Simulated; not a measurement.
**NaHF₂: a line through an energy map**

How does the energy of NaHF2 (R-3m, No. 166; 4 atoms in the cell) vary with normal strain along z, at engineering shear strain xy = −9.3 %?

Computed with an electronic-structure code (DFT PBE+D3(BJ), scalar-relativistic, plane waves, PAW, unless a step's input says otherwise).

**1. The structure to begin with**

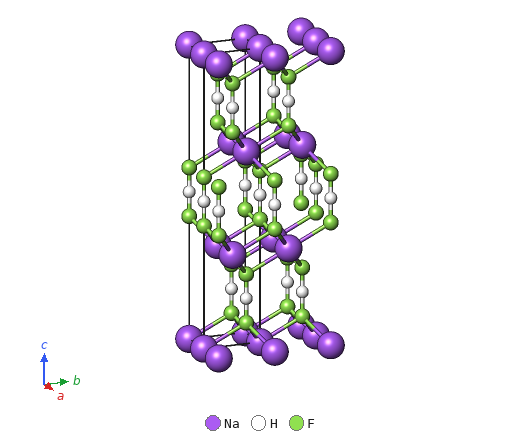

Start, viewed slightly off an axis; sodium purple, hydrogen white, fluorine green. 2×2×1 cells are drawn. Atoms on the faces are drawn again on the opposite ones. The cell drawn here is the conventional one, which holds 3 of the cells typed in the input.

Structure file:

```
CELL_PARAMETERS angstrom
1.73867 1.00382 4.60527
-1.73867 1.00382 4.60527
0.00000 -2.00764 4.60527
ATOMIC_POSITIONS crystal
Na 0.00000 0.00000 0.00000
H 0.50000 0.50000 0.50000
F 0.41725 0.41725 0.41725
F 0.58275 0.58275 0.58275
```

It is the result of an earlier relaxation at this level (volume 12.06 Å³/atom; gap on the mesh: 6.94 eV).

**2. The scan**

The energy is mapped over two homogeneous strains (x along [1 0 0], y along [1 2 0], z along [0 0 1] of the conventional cell).

First coordinate, engineering shear strain xy: 7 values from −14.0 %. Second coordinate, normal strain along z: 7 values from −11.0 %.

Nothing else is relaxed (fractional coordinates fixed). Energies count from the relaxed crystal. Points are written as (first, second).

**3. Point (−9.3 %, −11.0 %)**

input.yaml

```yaml
crystal:
  lattice:
    - [1.6918372781, 0.922710213, 4.0986883973]
    - [-1.7854935866, 1.0849276978, 4.0986883973]
    - [0.0936563085, -2.0076379108, 4.0986883973]
  atoms:
    - { symbol: Na, position: [0.0, 0.0, 0.0] }
    - { symbol: H, position: [0.5, 0.5, 0.5] }
    - { symbol: F, position: [0.4172472278, 0.4172472278, 0.4172472278] }
    - { symbol: F, position: [0.5827527722, 0.5827527722, 0.5827527722] }
basis:
  ecutwfc: 520.0
kpoints:
  mp_grid: { grid: [9, 9, 9] }
hamiltonian:
  xc: pbe
  dispersion: d3bj
scf:
  occupations: { method: gaussian, width: 0.05 }
output:
  forces: true
  stress: true
  eigenvalues: true
```

The run is started by

```sh
$ dft run input.yaml --threads 1 --pin off --max-ram 2048MiB --backend cpu --events-out ev --progress --plain --runs-dir out
```

Log, cut to the lines that bear on the results:

```text
Warning: RAYON_NUM_THREADS=1 ignored (pool sized by the plan → 1); use --threads N
[...]
Pseudopotentials: kind: paw
Pseudopotential: Na, paw, valence charge 9, recommended cutoff 420 eV (normal), Na.paw
Pseudopotential: H, paw, valence charge 1, recommended cutoff 420 eV (normal), H.paw
Pseudopotential: F, paw, valence charge 7, recommended cutoff 420 eV (normal), F.paw
Functional definition: PBE
[...]
Crystal: 4 atoms, lattice volume = 42.827 Å³
Basis set: ecut = 520 eV, 1167 PW (Γ), exchange–correlation on 72×72×72 points (8 copies of the dense FFT grid, shifted against one another)
Bands: 16, of which v1, the nominal top of the filled ones, is band 12 counted from 1 (11 counted from 0)
Symmetry: 2 space group operations
Space group: P-1 (ITA 2), of the structure as read, at distance tolerance 3.5e-5 Å
k-points: 365 of 729
[...]
SCF iter   1: F=—  HF=-3122.129184 eV  |F-HF|=—  |Δ(HF+E_count)|=         —  Δρ=3.36e-3  dr2=1.96e-3  ethr=1.77e-3  ⟨swp⟩=5.9  Hψ=31619  notcnv=0
[...]
SCF iter   6: F=-3122.133587 eV  HF=-3122.133587 eV  |F-HF|=1.44e-10  |Δ(HF+E_count)|=   1.96e-7  Δρ=4.03e-6  dr2=2.97e-9  ethr=3.09e-10  ⟨swp⟩=3.3  Hψ=25893  notcnv=0
[...]
SCF converged after 6 iterations
Free energy (F): -3122.133587 eV
[...]
E sigma→0 (E₀):  -3122.133587 eV
Fermi energy:    2.888535 eV
[...]
--- Forces (eV/Å), atoms counted from 1 ---
  atom   1  Na     0.00000000     0.00000000     0.00000000
  atom   2  H      0.00000000     0.00000000     0.00000000
  atom   3  F     -0.13070718    -0.02384604    -4.96543258
  atom   4  F      0.13070718     0.02384604     4.96543258
[...]
--- Stress (GPa, compression-positive) ---
        2.764241       2.100802      -1.199530
        2.100802       2.569593      -0.189691
       -1.199531      -0.189691      45.513446
  P = ⅓ Tr σ = 16.9491 GPa (169.491 kbar)
--- Band table (eV; the first three rows and the last of 365) ---
  k-point 0: bands = ["-47.2680", "-22.4739", "-20.2997", "-19.1660", "-19.1534", "-18.9322", "-6.7197", "-1.8046", "-1.6773", "-1.2482", "-1.1553", "-0.6011", "6.3769", "13.5711", "15.2272", "17.3169"]
[...]
```

Run time: 42 s. Hardware: 1 thread of Intel Xeon at 2.50GHz (Skylake/Cascade Lake), shared host; peak memory 0.56 GiB.

On the map this point reads 170 meV/atom.

**4. Point (−9.3 %, −7.3 %)**

Edit input.yaml of step 3 so:

```diff
@@ -2,5 +2,5 @@
   lattice:
-    - [1.6918372781, 0.922710213, 4.0986883973]
-    - [-1.7854935866, 1.0849276978, 4.0986883973]
-    - [0.0936563085, -2.0076379108, 4.0986883973]
+    - [1.6918372781, 0.922710213, 4.2677017278]
+    - [-1.7854935866, 1.0849276978, 4.2677017278]
+    - [0.0936563085, -2.0076379108, 4.2677017278]
   atoms:
```

The run is started by

```sh
$ dft run input.yaml --threads 1 --pin off --max-ram 2048MiB --backend cpu --events-out ev --progress --plain --runs-dir out
```

Log, cut to the lines that bear on the results:

```text
Warning: RAYON_NUM_THREADS=1 ignored (pool sized by the plan → 1); use --threads N
[...]
Pseudopotentials: kind: paw
Pseudopotential: Na, paw, valence charge 9, recommended cutoff 420 eV (normal), Na.paw
Pseudopotential: H, paw, valence charge 1, recommended cutoff 420 eV (normal), H.paw
Pseudopotential: F, paw, valence charge 7, recommended cutoff 420 eV (normal), F.paw
Functional definition: PBE
[...]
Crystal: 4 atoms, lattice volume = 44.593 Å³
Basis set: ecut = 520 eV, 1205 PW (Γ), exchange–correlation on 72×72×72 points (8 copies of the dense FFT grid, shifted against one another)
Bands: 16, of which v1, the nominal top of the filled ones, is band 12 counted from 1 (11 counted from 0)
Symmetry: 2 space group operations
Space group: P-1 (ITA 2), of the structure as read, at distance tolerance 3.5e-5 Å
k-points: 365 of 729
[...]
SCF iter   6: F=-3122.524589 eV  HF=-3122.524589 eV  |F-HF|=1.59e-9  |Δ(HF+E_count)|=   4.99e-8  Δρ=1.75e-6  dr2=3.38e-10  ethr=1.41e-10  ⟨swp⟩=3.2  Hψ=25765  notcnv=0
[...]
SCF converged after 6 iterations
Free energy (F): -3122.524589 eV
[...]
E sigma→0 (E₀):  -3122.524589 eV
Fermi energy:    2.446739 eV
[...]
--- Forces (eV/Å), atoms counted from 1 ---
  atom   1  Na     0.00000000     0.00000000     0.00000000
  atom   2  H      0.00000000     0.00000000     0.00000000
  atom   3  F     -0.11621864    -0.02142760    -2.78649825
  atom   4  F      0.11621864     0.02142760     2.78649825
[...]
--- Stress (GPa, compression-positive) ---
        1.711829       1.880583      -1.047434
        1.880583       1.590747      -0.171022
       -1.047434      -0.171022      26.269437
  P = ⅓ Tr σ = 9.8573 GPa (98.573 kbar)
--- Band table (eV; the first three rows and the last of 365) ---
  k-point 0: bands = ["-47.6295", "-22.3415", "-20.6341", "-19.5277", "-19.5170", "-19.2974", "-6.7102", "-1.9787", "-1.8543", "-1.5371", "-1.4419", "-1.0956", "5.9787", "12.7936", "14.3050", "17.0683"]
[...]
```

It took 36 s on 1 thread of Intel Xeon at 2.50GHz (Skylake/Cascade Lake), shared host; peak memory 0.57 GiB.

On the map this point reads 72 meV/atom.

**5. Point (−9.3 %, −3.7 %)**

Edit input.yaml of step 4 so:

```diff
@@ -2,5 +2,5 @@
   lattice:
-    - [1.6918372781, 0.922710213, 4.2677017278]
-    - [-1.7854935866, 1.0849276978, 4.2677017278]
-    - [0.0936563085, -2.0076379108, 4.2677017278]
+    - [1.6918372781, 0.922710213, 4.4362545316]
+    - [-1.7854935866, 1.0849276978, 4.4362545316]
+    - [0.0936563085, -2.0076379108, 4.4362545316]
   atoms:
```

The run is started by

```sh
$ dft run input.yaml --threads 1 --pin off --max-ram 2048MiB --backend cpu --events-out ev --progress --plain --runs-dir out
```

Log, cut to the lines that bear on the results:

```text
[...]
SCF converged after 6 iterations
Free energy (F): -3122.728709 eV
[...]
E sigma→0 (E₀):  -3122.728709 eV
Fermi energy:    2.074709 eV
[...]
--- Forces (eV/Å), atoms counted from 1 ---
  atom   1  Na     0.00000000     0.00000000     0.00000000
  atom   2  H      0.00000000     0.00000000     0.00000000
  atom   3  F     -0.10147621    -0.01920276    -1.17142934
  atom   4  F      0.10147621     0.01920276     1.17142934
[...]
--- Stress (GPa, compression-positive) ---
        0.873901       1.691276      -0.898175
        1.691276       0.813556      -0.153773
       -0.898174      -0.153773      11.517922
  P = ⅓ Tr σ = 4.4018 GPa (44.018 kbar)
--- Band table (eV; the first three rows and the last of 365) ---
  k-point 0: bands = ["-47.9763", "-22.2519", "-20.9228", "-19.8749", "-19.8658", "-19.6414", "-6.6855", "-2.1396", "-2.0177", "-1.7888", "-1.6915", "-1.5248", "5.5847", "12.0951", "13.4674", "16.7766"]
[...]
```

It took 37 s on 1 thread of Intel Xeon at 2.50GHz (Skylake/Cascade Lake), shared host; peak memory 0.56 GiB.

Energy on the map's scale: 21 meV/atom.

**6. The run at (−9.3 %, 0.0 %)**

Edit input.yaml of step 5 so:

```diff
@@ -2,5 +2,5 @@
   lattice:
-    - [1.6918372781, 0.922710213, 4.4362545316]
-    - [-1.7854935866, 1.0849276978, 4.4362545316]
-    - [0.0936563085, -2.0076379108, 4.4362545316]
+    - [1.6918372781, 0.922710213, 4.6052678621]
+    - [-1.7854935866, 1.0849276978, 4.6052678621]
+    - [0.0936563085, -2.0076379108, 4.6052678621]
   atoms:
```

The run is started by

```sh
$ dft run input.yaml --threads 1 --pin off --max-ram 2048MiB --backend cpu --events-out ev --progress --plain --runs-dir out
```

Log, cut to the lines that bear on the results:

```text
[...]
SCF converged after 6 iterations
Free energy (F): -3122.790456 eV
[...]
E sigma→0 (E₀):  -3122.790456 eV
Fermi energy:    1.747804 eV
[...]
--- Forces (eV/Å), atoms counted from 1 ---
  atom   1  Na     0.00000000     0.00000000     0.00000000
  atom   2  H      0.00000000     0.00000000     0.00000000
  atom   3  F     -0.08691958    -0.01717506     0.01620410
  atom   4  F      0.08691958     0.01717506    -0.01620410
[...]
--- Stress (GPa, compression-positive) ---
        0.209449       1.527483      -0.754755
        1.527483       0.199530      -0.137990
       -0.754755      -0.137990       0.193406
  P = ⅓ Tr σ = 0.2008 GPa (2.008 kbar)
--- Band table (eV; the first three rows and the last of 365) ---
  k-point 0: bands = ["-48.3113", "-22.1948", "-21.1751", "-20.2107", "-20.2029", "-19.9682", "-6.6493", "-2.2883", "-2.1688", "-2.0092", "-1.9102", "-1.8996", "5.1881", "11.4612", "12.6865", "15.5534"]
[...]
```

Wall time 36 s (1 thread of Intel Xeon at 2.50GHz (Skylake/Cascade Lake), shared host); peak memory 0.57 GiB.

Energy on the map's scale: 5 meV/atom.

**7. Grid point (−9.3 %, 3.7 %)**

Edit input.yaml of step 6 so:

```diff
@@ -2,5 +2,5 @@
   lattice:
-    - [1.6918372781, 0.922710213, 4.6052678621]
-    - [-1.7854935866, 1.0849276978, 4.6052678621]
-    - [0.0936563085, -2.0076379108, 4.6052678621]
+    - [1.6918372781, 0.922710213, 4.7742811926]
+    - [-1.7854935866, 1.0849276978, 4.7742811926]
+    - [0.0936563085, -2.0076379108, 4.7742811926]
   atoms:
```

The run is started by

```sh
$ dft run input.yaml --threads 1 --pin off --max-ram 2048MiB --backend cpu --events-out ev --progress --plain --runs-dir out
```

Log, cut to the lines that bear on the results:

```text
[...]
SCF converged after 6 iterations
Free energy (F): -3122.742858 eV
[...]
E sigma→0 (E₀):  -3122.742858 eV
Fermi energy:    1.435474 eV
[...]
--- Forces (eV/Å), atoms counted from 1 ---
  atom   1  Na     0.00000000     0.00000000     0.00000000
  atom   2  H      0.00000000     0.00000000     0.00000000
  atom   3  F     -0.07295122    -0.01533655     0.87210941
  atom   4  F      0.07295122     0.01533655    -0.87210941
[...]
--- Stress (GPa, compression-positive) ---
       -0.307963       1.386072      -0.619824
        1.386072      -0.276307      -0.123618
       -0.619824      -0.123618      -8.438359
  P = ⅓ Tr σ = -3.0075 GPa (-30.075 kbar)
--- Band table (eV; the first three rows and the last of 365) ---
  k-point 0: bands = ["-48.6350", "-22.1622", "-21.3970", "-20.5353", "-20.5288", "-20.2777", "-6.6049", "-2.4257", "-2.3108", "-2.2209", "-2.2017", "-2.1012", "4.7870", "10.8849", "11.9303", "14.1180"]
[...]
```

Wall time 43 s (1 thread of Intel Xeon at 2.50GHz (Skylake/Cascade Lake), shared host); peak memory 0.58 GiB.

That is 17 meV/atom from the zero.

**8. The run at (−9.3 %, 7.3 %)**

Edit input.yaml of step 7 so:

```diff
@@ -2,5 +2,5 @@
   lattice:
-    - [1.6918372781, 0.922710213, 4.7742811926]
-    - [-1.7854935866, 1.0849276978, 4.7742811926]
-    - [0.0936563085, -2.0076379108, 4.7742811926]
+    - [1.6918372781, 0.922710213, 4.9428339964]
+    - [-1.7854935866, 1.0849276978, 4.9428339964]
+    - [0.0936563085, -2.0076379108, 4.9428339964]
   atoms:
```

The run is started by

```sh
$ dft run input.yaml --threads 1 --pin off --max-ram 2048MiB --backend cpu --events-out ev --progress --plain --runs-dir out
```

Log, cut to the lines that bear on the results:

```text
Warning: RAYON_NUM_THREADS=1 ignored (pool sized by the plan → 1); use --threads N
[...]
Pseudopotentials: kind: paw
Pseudopotential: Na, paw, valence charge 9, recommended cutoff 420 eV (normal), Na.paw
Pseudopotential: H, paw, valence charge 1, recommended cutoff 420 eV (normal), H.paw
Pseudopotential: F, paw, valence charge 7, recommended cutoff 420 eV (normal), F.paw
Functional definition: PBE
[...]
Crystal: 4 atoms, lattice volume = 51.648 Å³
Basis set: ecut = 520 eV, 1397 PW (Γ), FFT grids on a1−a3, −a1+a2, a1, exchange–correlation on 50×54×80 points (8 copies of the dense FFT grid, shifted against one another)
Bands: 16, of which v1, the nominal top of the filled ones, is band 12 counted from 1 (11 counted from 0)
Symmetry: 2 space group operations
Space group: P-1 (ITA 2), of the structure as read, at distance tolerance 3.7e-5 Å
k-points: 365 of 729
[...]
SCF iter   6: F=-3122.612484 eV  HF=-3122.612484 eV  |F-HF|=1.56e-9  |Δ(HF+E_count)|=   2.97e-8  Δρ=1.70e-6  dr2=4.49e-10  ethr=3.20e-11  ⟨swp⟩=2.0  Hψ=18150  notcnv=0
[...]
SCF converged after 6 iterations
Free energy (F): -3122.612484 eV
[...]
E sigma→0 (E₀):  -3122.612484 eV
Fermi energy:    1.135681 eV
[...]
--- Forces (eV/Å), atoms counted from 1 ---
  atom   1  Na     0.00000000     0.00000000     0.00000000
  atom   2  H      0.00000000     0.00000000     0.00000000
  atom   3  F     -0.05986245    -0.01368269     1.47447171
  atom   4  F      0.05986245     0.01368269    -1.47447171
[...]
--- Stress (GPa, compression-positive) ---
       -0.701384       1.264137      -0.495368
        1.264137      -0.635680      -0.110698
       -0.495368      -0.110699     -14.982609
  P = ⅓ Tr σ = -5.4399 GPa (-54.399 kbar)
--- Band table (eV; the first three rows and the last of 365) ---
  k-point 0: bands = ["-48.9475", "-22.1478", "-21.5946", "-20.8490", "-20.8434", "-20.5693", "-6.5548", "-2.5661", "-2.5045", "-2.4192", "-2.3690", "-2.2672", "4.3812", "10.3602", "11.1503", "12.9466"]
[...]
```

Run time: 37 s. Hardware: 1 thread of Intel Xeon at 2.50GHz (Skylake/Cascade Lake), shared host; peak memory 0.59 GiB.

That is 50 meV/atom from the zero.

**9. Grid point (−9.3 %, 11.0 %)**

Edit input.yaml of step 8 so:

```diff
@@ -2,5 +2,5 @@
   lattice:
-    - [1.6918372781, 0.922710213, 4.9428339964]
-    - [-1.7854935866, 1.0849276978, 4.9428339964]
-    - [0.0936563085, -2.0076379108, 4.9428339964]
+    - [1.6918372781, 0.922710213, 5.1118473269]
+    - [-1.7854935866, 1.0849276978, 5.1118473269]
+    - [0.0936563085, -2.0076379108, 5.1118473269]
   atoms:
```

The run is started by

```sh
$ dft run input.yaml --threads 1 --pin off --max-ram 2048MiB --backend cpu --events-out ev --progress --plain --runs-dir out
```

Log, cut to the lines that bear on the results:

```text
Warning: RAYON_NUM_THREADS=1 ignored (pool sized by the plan → 1); use --threads N
[...]
Pseudopotentials: kind: paw
Pseudopotential: Na, paw, valence charge 9, recommended cutoff 420 eV (normal), Na.paw
Pseudopotential: H, paw, valence charge 1, recommended cutoff 420 eV (normal), H.paw
Pseudopotential: F, paw, valence charge 7, recommended cutoff 420 eV (normal), F.paw
Functional definition: PBE
[...]
Crystal: 4 atoms, lattice volume = 53.414 Å³
Basis set: ecut = 520 eV, 1451 PW (Γ), FFT grids on a1−a3, −a1+a2, a1, exchange–correlation on 50×54×90 points (8 copies of the dense FFT grid, shifted against one another)
Bands: 16, of which v1, the nominal top of the filled ones, is band 12 counted from 1 (11 counted from 0)
Symmetry: 2 space group operations
Space group: P-1 (ITA 2), of the structure as read, at distance tolerance 3.8e-5 Å
k-points: 365 of 729
[...]
SCF iter   6: F=-3122.418739 eV  HF=-3122.418739 eV  |F-HF|=4.27e-9  |Δ(HF+E_count)|=   5.65e-8  Δρ=2.44e-6  dr2=1.04e-9  ethr=6.68e-11  ⟨swp⟩=2.0  Hψ=18352  notcnv=0
[...]
SCF converged after 6 iterations
Free energy (F): -3122.418739 eV
[...]
E sigma→0 (E₀):  -3122.418739 eV
Fermi energy:    0.844843 eV
[...]
--- Forces (eV/Å), atoms counted from 1 ---
  atom   1  Na     0.00000000     0.00000000     0.00000000
  atom   2  H      0.00000000     0.00000000     0.00000000
  atom   3  F     -0.04774054    -0.01219354     1.88426375
  atom   4  F      0.04774054     0.01219354    -1.88426375
[...]
--- Stress (GPa, compression-positive) ---
       -0.992863       1.158270      -0.381724
        1.158270      -0.899205      -0.099047
       -0.381724      -0.099047     -19.927937
  P = ⅓ Tr σ = -7.2733 GPa (-72.733 kbar)
--- Band table (eV; the first three rows and the last of 365) ---
  k-point 0: bands = ["-49.2515", "-22.1463", "-21.7757", "-21.1543", "-21.1497", "-20.8434", "-6.5007", "-2.7835", "-2.6451", "-2.5345", "-2.5152", "-2.4123", "3.9680", "9.8777", "10.3052", "12.0552"]
[...]
```

It took 40 s on 1 thread of Intel Xeon at 2.50GHz (Skylake/Cascade Lake), shared host; peak memory 0.6 GiB.

Energy on the map's scale: 98 meV/atom.

**10. What came out**

```
normal strain along z (%)  step  energy (meV/atom)  slope (meV/atom per %)  pressure (GPa)  band gap on the k-mesh (eV)  largest force on an atom (eV/Å)
                    −11.0     3                170                   −34.2            16.9                         6.98                             4.97
                     −7.3     4                 72                   −19.7             9.9                         7.06                             2.79
                     −3.7     5                 21                    −8.6             4.4                         7.02                             1.18
                      0.0     6                  5                    −0.1             0.2                         6.88                             0.09
                      3.7     7                 17                     6.3            −3.0                         6.70                             0.88
                      7.3     8                 50                    11.2            −5.4                         6.49                             1.48
                     11.0     9                 98                    15.0            −7.3                         6.25                             1.89
```

Energies count from the relaxed crystal. Slopes come from the forces and the stress, not from differences of energies.

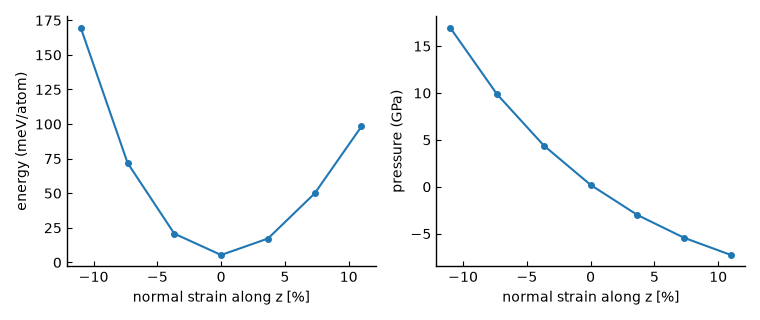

Energy and pressure along the line.

What this shows: Along the line the energy is lowest at 0.0 %, 5 meV/atom from the zero. Energies and slopes round the minimum, fitted together, put the minimum at 0.07 %, with a curvature of about 2 meV/atom per %². Divided by the reference volume, that is a stiffness of about 270 GPa for this pattern of strain, with the ions clamped. The well is lopsided: two grid steps out, the energy rises by 66 meV/atom towards smaller values and 44 meV/atom towards larger ones. The highest point, at −11.0 %, lies 164 meV/atom above the lowest. This is one cut through a surface in two coordinates; the map's lowest point lies off it.
